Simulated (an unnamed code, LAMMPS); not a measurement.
# A vacancy of Si at several sites of glassy Ca3Al2Si3O12 (120 atoms): runs compared

Aim: make a vacancy of Si at several sites of glassy Ca3Al2Si3O12 (120 atoms), relax each, and compare their energies.

Computed with the unnamed code: Kohn-Sham DFT, PBE, PAW (set soft_2), plane waves.

**1. The cell as built**

The cell holds 120 atoms: 12 Al, 18 Ca, 72 O and 18 Si. Its edges and angles: a = 11.667 Å, b = 11.667 Å, c = 11.667 Å, α = 90.0°, β = 90.0°, γ = 90.0°. 120 atoms (12 Al, 18 Ca, 72 O, 18 Si) placed at random at 2.84 g/cm³, melted at 4500 K for 20 ps at fixed volume with the Morse and Coulomb pair potential with partial charges (Pedone, Malavasi, Menziani, Cormack and Segre, J. Phys. Chem. B 110, 11780 (2006)). Quenched from 4500 K to 300 K at 10 K/ps and fixed volume, held 20 ps at zero pressure.

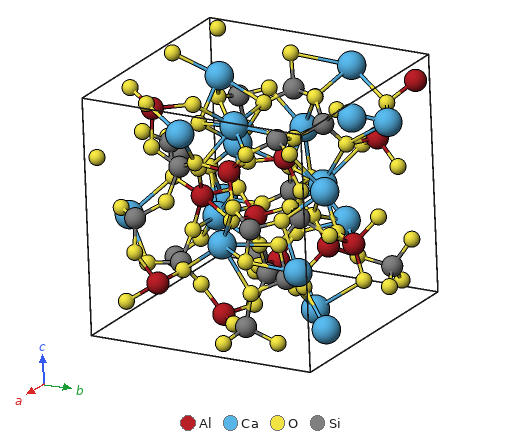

The cell as built. Bonds to atoms that aren't drawn are left out. Some periodic images of atoms are drawn too.

What the set-up can't give: The quench rate of 10 K/ps is many orders above laboratory rates, so the cell is likely richer in defects and strain than a real sample. The starting topology of bonds comes from the classical model, and needn't be the one that DFT or experiment would give. Sampling is at Γ alone, for a cell whose shortest periodic width is 12 Å.

**2. The reference run**

The reference is a single point at the end of the relaxation.

Every defect cell starts from the geometry of this run and is relaxed in the fixed cell.

Its input, with most atom lines left out:

```yaml
crystal:
  lattice:
    - [11.66705, 0.0, 0.0]
    - [0.0, 11.66705, 0.0]
    - [0.0, 0.0, 11.66705]
  atoms:
    - { symbol: Al, position: [0.1579, 0.82654, 0.66402] }
    - { symbol: Al, position: [0.41268, 0.87627, 0.31815] }
    - { symbol: Al, position: [0.00935, 0.94571, 0.89256] }
    - { symbol: Al, position: [0.6026, 0.29872, 0.50153] }
    - { symbol: Al, position: [0.7605, 0.20226, 0.91827] }
    - { symbol: Al, position: [0.16695, 0.37322, 0.09341] }
    - { symbol: Al, position: [0.82175, 0.56434, 0.71643] }
    [... atom lines 8 to 120 left out ...]
kpoints:
  mp_grid: { grid: [1, 1, 1] }
hamiltonian:
  xc: pbe
scf:
  occupations: { method: gaussian, width: 0.025 }
output:
  forces: true
  stress: true
  populations: intrinsic
  dos:
    method: { smearing: { sigma: 0.1 } }
    de: 0.1
    projected: { site_lists: { Al: [Al], Ca: [Ca], O: [O], Si: [Si] } }
  eigenvalues: true
  write_density: true
  write_potential: true
  volumetric_format: npy
```

* free energy per atom: -763.5401 eV/atom
* r.m.s. force component: 0.00646 eV/Å
* pressure: 0.1646 GPa

Filled and empty levels are parted by 3.93 eV (at Γ alone); a semilocal functional tends to put such gaps too low. In a disordered cell it changes from sample to sample, and tail or defect levels can set it.

**3. The runs**

Each row is one run, on 4 threads of Arm Neoverse V2, shared host. The free energy is the program's total, comparable only between runs with the same functional, potentials and atoms.

| run | atoms | outcome | ionic steps, all passes | free energy (eV) | time | host memory (GiB) |
| --- | --- | --- | --- | --- | --- | --- |
| Single point at the start | 120 | converged | - | -91612.468 | 17 s | 2.2 |
| Relaxation | 120 | converged | 13 | -91624.813 | 3.1 min | 2.2 |
| Single point at the relaxed geometry | 120 | converged | - | -91624.813 | 29 s | 2.3 |
| Vacancy of Si, site Si111 | 119 | converged | 12 | -90975.844 | 12 min | 3.9 |
| Vacancy of Si, site Si110 | 119 | cut at the time limit | 20 | -90976.343 | 17 min | 3.9 |
| Vacancy of Si, site Si114 | 119 | cut at the time limit | 9 | -90975.696 | 8.6 min | 3.9 |

The surroundings of site Si110, the cheapest one, where its relaxation stopped: 10 atoms, nearest first, with positions taken from that point. Atoms keep their numbers of the cell before the removal, where the removed atom was number 110.

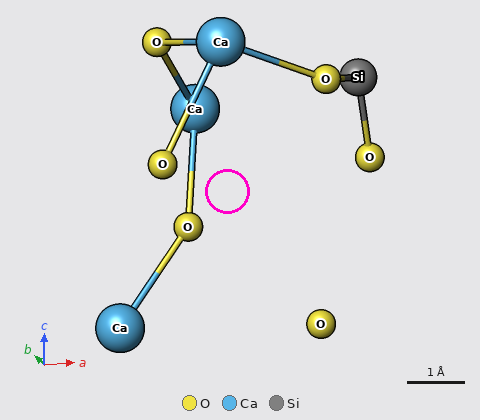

The atoms of the table, within 3.3 Å (arrows a, b, c point along x, y, z); some may hide others. A ring marks the centre wherever it is empty.

| atom | x | y | z | distance (Å) | bonds |
| --- | --- | --- | --- | --- | --- |
| O35 | -0.31 | 1.76 | -1.01 | 2.05 | 3 |
| O42 | -1.45 | -1.23 | 0.82 | 2.07 | 2 |
| O37 | 1.73 | -0.27 | 2.00 | 2.66 | 3 |
| O78 | -0.96 | 1.40 | 2.44 | 2.97 | 4 |
| Ca15 | -0.29 | -0.77 | 2.88 | 3.00 | 7 |
| O87 | 1.71 | 0.03 | -2.49 | 3.02 | 3 |
| Ca19 | 0.09 | 3.02 | 0.84 | 3.14 | 6 |
| Ca28 | -1.73 | 0.95 | -2.60 | 3.26 | 6 |
| O51 | 2.91 | 1.48 | 0.15 | 3.27 | 3 |
| Si104 | 2.61 | 1.08 | 1.70 | 3.30 | 4 |

The column of bonds counts only the pairs O-Ca within 3.02 Å, O-Si within 2.08 Å, O-Al within 2.38 Å; other neighbours, such as metal atoms beside each other in a compound, aren't counted, and periodic images can show an atom twice.

**4. The sites compared**

All these cells hold the same atoms, so their energies can be compared with no chemical potential.

| site | neighbours | mean distance (Å) | atoms within 6 Å | energy over the best site (eV) | before relaxation (eV) | gain on relaxing (eV) | moment (μB) |
| --- | --- | --- | --- | --- | --- | --- | --- |
| Si110 * | O4 | 1.65 | 67 | 0.00 | 0.56 | 2.64 | - |
| Si111 | O4 | 1.66 | 66 | 0.50 | 0.06 | 1.64 | 4.0 |
| Si114 * | O4 | 1.64 | 67 | 0.65 | 0.00 | 1.43 | - |

* The relaxation didn't finish, so this cell's energy would fall further, and differences against it can move either way. Neighbours are those of the relaxed host within 2.08 Å (O-Si); other pairs aren't counted.

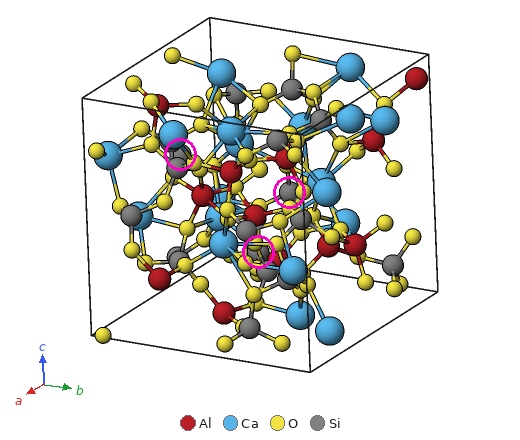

The relaxed cell with the tried sites ringed. Bonds to atoms that aren't drawn are left out. Some periodic images of atoms are drawn too.

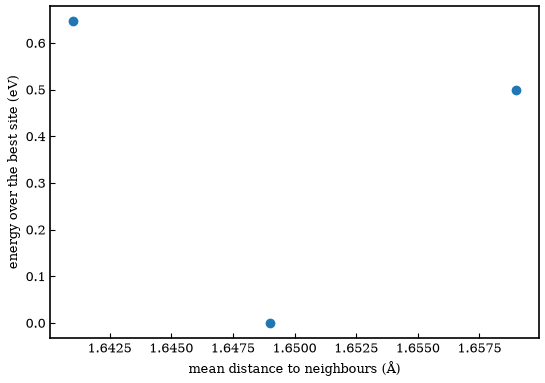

Site energy against the site's surroundings.

**5. Outcome**

The cheapest site is Si110 (4 neighbours, O4, relaxation unfinished); the dearest, Si114 (4 neighbours, O4, relaxation unfinished), costs 0.65 eV more. At Si110 (largest move 1.7 Å) other atoms changed place, so the end state is more than the plain defect. Relaxation changes the order: the best site before relaxing was Si114.

Caveats: Defects are neutral and interact with their images. The reference ran with gaussian smearing of 0.025 eV, but 3 of the 3 defect cells with fermi-dirac smearing of 0.025 eV, spin polarised. In a disordered cell the relaxation can also rearrange atoms far from the site. In the spin-polarised runs the search for a state of lower energy was switched off. Only 3 of the 18 Si sites were tried; unless symmetry makes the others alike to these, a cheaper one may exist. A local or semilocal functional tends to spread out the unpaired spin of such defects.

The DFT runs together took 41 min of wall time.

[Logs are printed without paths, hosts, clocks, repeated set-up lines and the standing remarks that a program may print on its own settings, such as how far it seeks lower states.]

[Hosts, paths, dates, database ids (printed as entryN), source tags and the programs' standing remarks are cut or masked in the printed files.]
